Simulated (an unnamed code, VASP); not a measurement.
# SnTe in two plane-wave programs

Aim: how closely do two programs agree when they are given the same cell, functional and k mesh? The cell is taken from a series of runs on this material, whose earlier steps may have relaxed or scaled it; both programs get it as it stands.

Program: the unnamed code. Level of theory: plane waves, with VASP 6.6.1 beside it; zone-centre phonons at PBEsol. Results are calculated unless marked as measured.

## Step 1: The structure

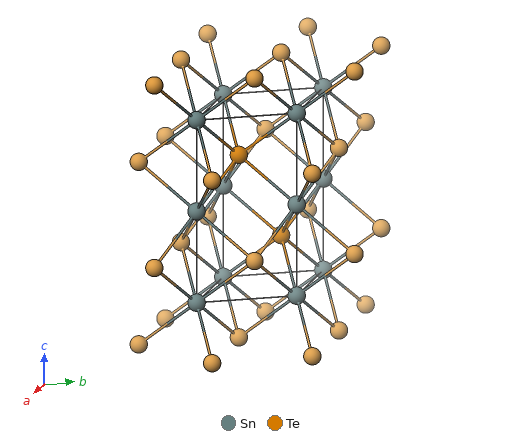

The cell as given, slightly off an axis (tin teal, tellurium orange). Some periodic images of atoms are drawn too.

## Step 2: VASP: zone-centre phonons, PBEsol

Second derivatives magnify differences that forces hide, and they need a tight electronic threshold.

Lines of VASP's logs that name or quote its potential files are left out.

INCAR

```
SYSTEM = SnTe
PREC = Accurate
ENCUT = 500
EDIFF = 1E-08
NELM = 120
ISMEAR = 1
SIGMA = 0.2
LREAL = .FALSE.
ALGO = Normal
GGA = PS
NBANDS = 26
LORBIT = 11
LWAVE = .FALSE.
LCHARG = .FALSE.
ISIF = 2
IBRION = 8
LASPH = .TRUE.
GGA_COMPAT = .FALSE.
KPAR = 2
```

POSCAR

```
SnTe
1.0
    4.3041086218      0.0000000000      0.0000000000
   -2.1520543109      3.7274674072      0.0000000000
    0.0000000000      0.0000000000      7.8424907179
Sn Te
2 2
Direct
    0.0000000000      0.0000000000      0.5000000000
    0.0000000000      0.0000000000      0.0000000000
    0.3333333333      0.6666666667      0.2500000000
    0.6666666667      0.3333333333      0.7500000000
```

KPOINTS

```
Automatic mesh
0
Gamma
12 12 6
0 0 0
```

PAW data sets: Sn_d and Te (PBE family, release 64).

Run with:

```
$ mpirun -np 2 vasp_std
```

Numbers of over 12 decimals in the logs are rounded to 6 here.

Log:

```text
[banner, memory and clock lines left out]
running    2 mpi-ranks, on    1 nodes
 distrk:  each k-point on    1 cores,    2 groups
 distr:  one band on    1 cores,    1 groups

 POSCAR found type information on POSCAR SnTe
 POSCAR found :  2 types and       4 ions
|                                                                             |
|               ----> ADVICE to this user running VASP <----                  |
|                                                                             |
|     You enforced a specific xc type in the INCAR file but a different       |
|     [... a line on the potential file left out ...]
|     I HOPE YOU KNOW WHAT YOU ARE DOING!                                     |
|                                                                             |

 LDA part: xc-table for (Slater+PW92), standard interpolation
 POSCAR, INCAR and KPOINTS ok, starting setup
 FFT: planning ... GRIDC
 FFT: planning ... GRID_SOFT
 FFT: planning ... GRID
 WAVECAR not read
 entering main loop
       N       E                     dE             d eps       ncg     rms          rms(c)
DAV:   1     0.323175888493E+03    0.32318E+03   -0.18287E+04  3990   0.176E+03
DAV:   2     0.244782230375E+02   -0.29870E+03   -0.29355E+03  4026   0.435E+02
DAV:   3    -0.148163541774E+02   -0.39295E+02   -0.38576E+02  5056   0.147E+02
DAV:   4    -0.165036322615E+02   -0.16873E+01   -0.16704E+01  4456   0.315E+01
DAV:   5    -0.165704992738E+02   -0.66867E-01   -0.66840E-01  5970   0.642E+00    0.692E+00
DAV:   6    -0.164523470595E+02    0.11815E+00   -0.27807E-01  4966   0.360E+00    0.443E+00
DAV:   7    -0.164499467007E+02    0.24004E-02   -0.14623E-01  4702   0.198E+00    0.452E-01
DAV:   8    -0.164453774438E+02    0.45693E-02   -0.30578E-02  4604   0.120E+00    0.392E-01
DAV:   9    -0.164457089556E+02   -0.33151E-03   -0.17563E-03  4896   0.258E-01    0.178E-01
DAV:  10    -0.164456481045E+02    0.60851E-04   -0.33220E-04  5156   0.137E-01    0.903E-02
DAV:  11    -0.164456479426E+02    0.16190E-06   -0.31128E-05  4598   0.266E-02    0.621E-02
DAV:  12    -0.164456485334E+02   -0.59086E-06   -0.28628E-06  5156   0.990E-03    0.340E-02
DAV:  13    -0.164456489081E+02   -0.37469E-06   -0.14744E-06  4734   0.794E-03    0.162E-03
DAV:  14    -0.164456489775E+02   -0.69396E-07   -0.13495E-07  3596   0.195E-03    0.323E-03
DAV:  15    -0.164456489152E+02    0.62343E-07   -0.46859E-08  3534   0.147E-03    0.932E-04
DAV:  16    -0.164456489085E+02    0.66593E-08   -0.42868E-09  2164   0.388E-04
   1 F= -.16445649E+02 E0= -.16445262E+02  d E =-.116124E-02
 Linear response reoptimize wavefunctions to high precision
DAV:   1    -0.164456488981E+02    0.10423E-07   -0.13444E-09  2206   0.274E-04
DAV:   2    -0.164456488981E+02   -0.28194E-10   -0.38400E-10  2154   0.161E-04
 Linear response DOF=           4
 Linear response progress:
  Degree of freedom:   1/  4
       N       E                     dE             d eps       ncg     rms          rms(c)
RMM:   1    -0.214711453029E+00   -0.21471E+00    0.30737E-01 15711   0.908E+00
RMM:   2    -0.219696366200E+00   -0.49849E-02   -0.13734E-02 22362   0.758E-01    0.572E-02
RMM:   3    -0.219620897656E+00    0.75469E-04   -0.10257E-03 23964   0.221E-01    0.262E-02
RMM:   4    -0.219474455140E+00    0.14644E-03   -0.94888E-05 24257   0.616E-02    0.128E-02
RMM:   5    -0.219424813036E+00    0.49642E-04   -0.16759E-05 24343   0.208E-02    0.370E-03
RMM:   6    -0.219423861854E+00    0.95118E-06   -0.43466E-06 24857   0.638E-03    0.110E-03
RMM:   7    -0.219430683104E+00   -0.68213E-05   -0.20044E-06 25822   0.238E-03    0.401E-04
RMM:   8    -0.219429933891E+00    0.74921E-06    0.79679E-07 24990   0.890E-04    0.276E-04
RMM:   9    -0.219429842611E+00    0.91280E-07   -0.43074E-07 25079   0.463E-04    0.499E-05
RMM:  10    -0.219429591035E+00    0.25158E-06   -0.43542E-07 26173   0.213E-04    0.996E-06
RMM:  11    -0.219429553685E+00    0.37349E-07    0.27345E-08 26378   0.112E-04    0.367E-06
RMM:  12    -0.219429593970E+00   -0.40285E-07   -0.33982E-08 26144   0.669E-05    0.114E-06
RMM:  13    -0.219429598547E+00   -0.45768E-08   -0.48902E-08 23837   0.448E-05    0.807E-07
 first order change of Fermi-energy  -0.12709E-04
 force on displaced ion       1 direction 1 :  -1.554   0.000   0.000
 Linear response progress:
  Degree of freedom:   2/  4
       N       E                     dE             d eps       ncg     rms          rms(c)
RMM:   1    -0.227430716839E+00   -0.22743E+00    0.27602E-01  6581   0.873E+00
RMM:   2    -0.231788445605E+00   -0.43577E-02   -0.13750E-02  9245   0.772E-01    0.108E-01
RMM:   3    -0.231599412587E+00    0.18903E-03   -0.13801E-03  9864   0.226E-01    0.819E-02
RMM:   4    -0.231469595869E+00    0.12982E-03   -0.63394E-05 10127   0.627E-02    0.418E-02
RMM:   5    -0.231449176594E+00    0.20419E-04   -0.63557E-05  9847   0.241E-02    0.534E-03
RMM:   6    -0.231461654694E+00   -0.12478E-04   -0.28802E-05 10751   0.734E-03    0.258E-03
RMM:   7    -0.231478761010E+00   -0.17106E-04   -0.10187E-05 10238   0.298E-03    0.570E-04
RMM:   8    -0.231475077496E+00    0.36835E-05   -0.14569E-06 10485   0.115E-03    0.337E-04
RMM:   9    -0.231475024063E+00    0.53433E-07   -0.35376E-06 10333   0.565E-04    0.733E-05
RMM:  10    -0.231474737270E+00    0.28679E-06   -0.59400E-07 10851   0.230E-04    0.243E-05
RMM:  11    -0.231474845063E+00   -0.10779E-06    0.79266E-07 10644   0.112E-04    0.684E-06
RMM:  12    -0.231474893364E+00   -0.48301E-07    0.24621E-07 10939   0.644E-05    0.445E-06
RMM:  13    -0.231474933622E+00   -0.40258E-07   -0.79722E-08 10281   0.414E-05    0.178E-06
RMM:  14    -0.231474900538E+00    0.33084E-07    0.29406E-07 10065   0.315E-05    0.728E-07
RMM:  15    -0.231474901410E+00   -0.87220E-09    0.30455E-07  7711   0.264E-05    0.327E-07
RMM:  16    -0.231474905252E+00   -0.38425E-08    0.25061E-07  6509   0.241E-05    0.252E-07
RMM:  17    -0.231474925999E+00   -0.20746E-07    0.66064E-08  6240   0.231E-05    0.746E-08
 first order change of Fermi-energy   0.17575E-04
 force on displaced ion       1 direction 3 :   0.000  -0.000  -4.110
 Linear response progress:
  Degree of freedom:   3/  4
       N       E                     dE             d eps       ncg     rms          rms(c)
RMM:   1    -0.469129264031E-01   -0.46913E-01    0.56484E-02 30723   0.793E-01
RMM:   2    -0.464764152192E-01    0.43651E-03   -0.23493E-03 25559   0.220E-01    0.478E-02
RMM:   3    -0.465853091840E-01   -0.10889E-03   -0.16516E-04 28972   0.619E-02    0.343E-02
RMM:   4    -0.467027911550E-01   -0.11748E-03   -0.83946E-07 28562   0.234E-02    0.780E-03
RMM:   5    -0.467246553028E-01   -0.21864E-04    0.31524E-06 29727   0.613E-03    0.225E-03
RMM:   6    -0.467215912807E-01    0.30640E-05   -0.15991E-06 29244   0.152E-03    0.550E-04
RMM:   7    -0.467212122716E-01    0.37901E-06   -0.56577E-07 31596   0.443E-04    0.181E-04
RMM:   8    -0.467213444480E-01   -0.13218E-06   -0.59040E-08 29286   0.174E-04    0.270E-05
RMM:   9    -0.467212065630E-01    0.13788E-06    0.25842E-07 30413   0.592E-05    0.101E-05
RMM:  10    -0.467212239959E-01   -0.17433E-07    0.10488E-08 30833   0.283E-05    0.322E-06
RMM:  11    -0.467212215596E-01    0.24363E-08    0.41266E-08 31662   0.174E-05    0.110E-06
 first order change of Fermi-energy  -0.13872E-04
 force on displaced ion       3 direction 1 :  -2.594  -0.001   0.000
 Linear response progress:
  Degree of freedom:   4/  4
       N       E                     dE             d eps       ncg     rms          rms(c)
RMM:   1    -0.623600553886E-01   -0.62360E-01    0.74212E-02 13878   0.840E-01
RMM:   2    -0.614854410847E-01    0.87461E-03   -0.36223E-03  8759   0.335E-01    0.697E-02
RMM:   3    -0.612727648654E-01    0.21268E-03    0.16015E-03  8891   0.132E-01    0.441E-02
RMM:   4    -0.615216300248E-01   -0.24887E-03   -0.56790E-05  8877   0.414E-02    0.198E-02
RMM:   5    -0.615863372129E-01   -0.64707E-04   -0.18992E-04  9792   0.185E-02    0.332E-03
RMM:   6    -0.615780207733E-01    0.83164E-05   -0.10107E-04  9204   0.681E-03    0.160E-03
RMM:   7    -0.615741657665E-01    0.38550E-05   -0.59315E-05  9277   0.254E-03    0.295E-04
RMM:   8    -0.615709357942E-01    0.32300E-05   -0.32013E-05  9695   0.111E-03    0.153E-04
RMM:   9    -0.615695222738E-01    0.14135E-05   -0.16281E-05 10192   0.551E-04    0.516E-05
RMM:  10    -0.615680757207E-01    0.14466E-05   -0.12715E-06 10207   0.153E-04    0.157E-05
RMM:  11    -0.615679299205E-01    0.14580E-06   -0.51171E-07  9914   0.608E-05    0.647E-06
RMM:  12    -0.615679064749E-01    0.23446E-07   -0.25915E-07 10662   0.301E-05    0.166E-06
RMM:  13    -0.615678967967E-01    0.96782E-08   -0.82246E-08  9424   0.193E-05    0.889E-07
 first order change of Fermi-energy  -0.44694E-04
 force on displaced ion       3 direction 3 :   0.000  -0.000  -2.615
 Linear response finished
```

Parts of OUTCAR (step 2):

```text
ion  position               nearest neighbor table
   1  0.000  0.000  0.500-   3 3.17   4 3.17   4 3.17   3 3.17   4 3.17   3 3.17
   2  0.000  0.000  0.000-   3 3.17   4 3.17   4 3.17   3 3.17   4 3.17   3 3.17
   3  0.333  0.667  0.250-   1 3.17   2 3.17   1 3.17   2 3.17   1 3.17   2 3.17
   4  0.667  0.333  0.750-   1 3.17   2 3.17   1 3.17   2 3.17   1 3.17   2 3.17

  LATTYP: Found a hexagonal cell.
 ALAT       =     4.3041086218
 C/A-ratio  =     1.8220940518

 Subroutine GETGRP returns: Found 24 space group operations
 (whereof 12 operations were pure point group operations)

The static configuration has the point symmetry D_3d.
 The point group associated with its full space group is D_6h.

 Found     76 irreducible k-points:

   k-points           NKPTS =     76   k-points in BZ     NKDIM =     76   number of bands    NBANDS=     26

   dimension x,y,z NGX =    32 NGY =   32 NGZ =   60
   dimension x,y,z NGXF=    64 NGYF=   64 NGZF=  120

   ENCUT  =  500.0 eV  36.75 Ry    6.06 a.u.   7.85  7.85 14.30*2*pi/ulx,y,z

   NELECT =      40.0000    total number of electrons

 k-points in reciprocal lattice and weights: Automatic mesh
   0.00000000  0.00000000  0.00000000       0.001
   0.08333333 -0.00000000  0.00000000       0.007
   0.16666667 -0.00000000  0.00000000       0.007
   0.25000000  0.00000000  0.00000000       0.007
   0.33333333  0.00000000  0.00000000       0.007
   0.41666667  0.00000000  0.00000000       0.007
   0.50000000  0.00000000  0.00000000       0.003
   0.08333333  0.08333333  0.00000000       0.007
   0.16666667  0.08333333  0.00000000       0.014
[...]
0.33333333  0.25000000  0.50000000       0.014
   0.33333333  0.33333333  0.50000000       0.002

 average (electrostatic) potential at core
       1-100.4797       2-100.4797       3 -87.7437       4 -87.7437

  Total        0.0021821      0.0021821      0.0176936     -0.0000000      0.0000000      0.0000000
  in kB        0.0277869      0.0277869      0.2253079     -0.0000000      0.0000000      0.0000000
  external PRESSURE =       0.0936272 kB  Pullay stress =       0.0000000 kB

  energy-cutoff  :      500.00
  volume of cell :      125.82
      direct lattice vectors                 reciprocal lattice vectors
     4.304108622  0.000000000  0.000000000     0.232336144  0.134139335  0.000000000
    -2.152054311  3.727467407  0.000000000     0.000000000  0.268278670  0.000000000
     0.000000000  0.000000000  7.842490718     0.000000000  0.000000000  0.127510511

 POSITION                                       TOTAL-FORCE (eV/Angst)
 -----------------------------------------------------------------------------------
      0.00000      0.00000      3.92125         0.000000      0.000000      0.000000
      0.00000      0.00000      0.00000         0.000000      0.000000      0.000000
     -0.00000      2.48498      1.96062         0.000000     -0.000000      0.000000
      2.15205      1.24249      5.88187        -0.000000      0.000000     -0.000000
 -----------------------------------------------------------------------------------
    total drift:                                0.000000     -0.000000      0.000000

 Eigenvectors and eigenvalues of the dynamical matrix
 ----------------------------------------------------

   1 f  =    4.087454 THz    25.682231 2PiTHz  136.342788 cm-1    16.904344 meV
             X         Y         Z           dx          dy          dz
      0.000000  0.000000  3.921245     0.000000   -0.000000   -0.707107
      0.000000  0.000000  0.000000    -0.000000    0.000000    0.707107
     -0.000000  2.484978  1.960623    -0.000000   -0.000000   -0.000000
      2.152054  1.242489  5.881868     0.000000    0.000000   -0.000000

   2 f  =    3.138171 THz    19.717710 2PiTHz  104.678119 cm-1    12.978427 meV
             X         Y         Z           dx          dy          dz
      0.000000  0.000000  3.921245    -0.000000   -0.000000    0.000000
      0.000000  0.000000  0.000000    -0.000000   -0.000000    0.000000
     -0.000000  2.484978  1.960623    -0.000000   -0.000000    0.707107
      2.152054  1.242489  5.881868     0.000000    0.000000   -0.707107

   3 f  =    2.632445 THz    16.540140 2PiTHz   87.808916 cm-1    10.886913 meV
             X         Y         Z           dx          dy          dz
      0.000000  0.000000  3.921245     0.000000   -0.000000    0.000000
      0.000000  0.000000  0.000000     0.000000   -0.000000    0.000000
     -0.000000  2.484978  1.960623    -0.000000    0.707107   -0.000000
      2.152054  1.242489  5.881868     0.000000   -0.707107   -0.000000

   4 f  =    2.632445 THz    16.540140 2PiTHz   87.808916 cm-1    10.886913 meV
             X         Y         Z           dx          dy          dz
      0.000000  0.000000  3.921245    -0.000000    0.000000   -0.000000
      0.000000  0.000000  0.000000    -0.000000   -0.000000    0.000000
     -0.000000  2.484978  1.960623     0.707107    0.000000    0.000000
      2.152054  1.242489  5.881868    -0.707107   -0.000000   -0.000000

   5 f  =    2.498461 THz    15.698293 2PiTHz   83.339685 cm-1    10.332799 meV
             X         Y         Z           dx          dy          dz
      0.000000  0.000000  3.921245     0.000000    0.509139    0.000000
      0.000000  0.000000  0.000000     0.000000    0.509139    0.000000
     -0.000000  2.484978  1.960623    -0.000000   -0.490691   -0.000000
      2.152054  1.242489  5.881868    -0.000000   -0.490691   -0.000000

   6 f  =    2.498461 THz    15.698293 2PiTHz   83.339685 cm-1    10.332799 meV
             X         Y         Z           dx          dy          dz
      0.000000  0.000000  3.921245     0.509139   -0.000000    0.000000
      0.000000  0.000000  0.000000     0.509139   -0.000000   -0.000000
     -0.000000  2.484978  1.960623    -0.490691    0.000000    0.000000
      2.152054  1.242489  5.881868    -0.490691    0.000000   -0.000000

   7 f  =    1.778879 THz    11.177025 2PiTHz   59.337011 cm-1     7.356848 meV
             X         Y         Z           dx          dy          dz
      0.000000  0.000000  3.921245    -0.000002    0.707107   -0.000000
      0.000000  0.000000  0.000000     0.000002   -0.707107    0.000000
     -0.000000  2.484978  1.960623    -0.000000   -0.000000    0.000000
      2.152054  1.242489  5.881868    -0.000000   -0.000000   -0.000000

   8 f  =    1.778879 THz    11.177025 2PiTHz   59.337011 cm-1     7.356848 meV
             X         Y         Z           dx          dy          dz
      0.000000  0.000000  3.921245     0.707107    0.000002   -0.000000
      0.000000  0.000000  0.000000    -0.707107   -0.000002    0.000000
     -0.000000  2.484978  1.960623    -0.000000   -0.000000    0.000000
      2.152054  1.242489  5.881868    -0.000000   -0.000000   -0.000000

   9 f  =    0.619368 THz     3.891602 2PiTHz   20.659885 cm-1     2.561498 meV
             X         Y         Z           dx          dy          dz
      0.000000  0.000000  3.921245     0.000000    0.000000   -0.530379
      0.000000  0.000000  0.000000     0.000000    0.000000   -0.530379
     -0.000000  2.484978  1.960623     0.000000    0.000000    0.467651
      2.152054  1.242489  5.881868     0.000000    0.000000    0.467651

  10 f/i=    0.000996 THz     0.006260 2PiTHz    0.033232 cm-1     0.004120 meV
             X         Y         Z           dx          dy          dz
      0.000000  0.000000  3.921245     0.482044    0.091715    0.000000
      0.000000  0.000000  0.000000     0.482044    0.091715    0.000000
     -0.000000  2.484978  1.960623     0.500166    0.095163    0.000000
      2.152054  1.242489  5.881868     0.500166    0.095163    0.000000

  11 f/i=    0.000996 THz     0.006260 2PiTHz    0.033232 cm-1     0.004120 meV
             X         Y         Z           dx          dy          dz
      0.000000  0.000000  3.921245    -0.091715    0.482044    0.000000
      0.000000  0.000000  0.000000    -0.091715    0.482044    0.000000
     -0.000000  2.484978  1.960623    -0.095163    0.500166    0.000000
      2.152054  1.242489  5.881868    -0.095163    0.500166    0.000000

  12 f/i=    0.027716 THz     0.174143 2PiTHz    0.924498 cm-1     0.114623 meV
             X         Y         Z           dx          dy          dz
      0.000000  0.000000  3.921245     0.000000   -0.000000    0.467651
      0.000000  0.000000  0.000000     0.000000   -0.000000    0.467651
     -0.000000  2.484978  1.960623     0.000000   -0.000000    0.530379
      2.152054  1.242489  5.881868     0.000000   -0.000000    0.530379

 ELASTIC MODULI CONTR FROM IONIC RELAXATION (kBar)
 Direction    XX          YY          ZZ          XY          YZ          ZX
 --------------------------------------------------------------------------------
 XX        -119.2284    119.2284     -0.0000     -0.0000      0.0000      0.0000
 YY         119.2284   -119.2284      0.0000      0.0000     -0.0000      0.0000
 ZZ          -0.0000      0.0000     -0.0000      0.0000      0.0000      0.0000
 XY          -0.0000      0.0000      0.0000   -119.2284     -0.0000      0.0000
 YZ           0.0000     -0.0000      0.0000     -0.0000     -0.0000      0.0000
 ZX           0.0000      0.0000      0.0000      0.0000      0.0000      0.0000
 --------------------------------------------------------------------------------
```

(Part 1 of 2 ends here.)

[Lines on the potential files, build, host, timing and source positions are cut from VASP's logs without a mark.]

[Logs are printed without paths, hosts, clocks, repeated set-up lines and the standing remarks that a program may print on its own settings, such as how far it seeks lower states.]

[Hosts, paths, dates, database ids (printed as entryN), source tags and the programs' standing remarks are cut or masked in the printed files.]
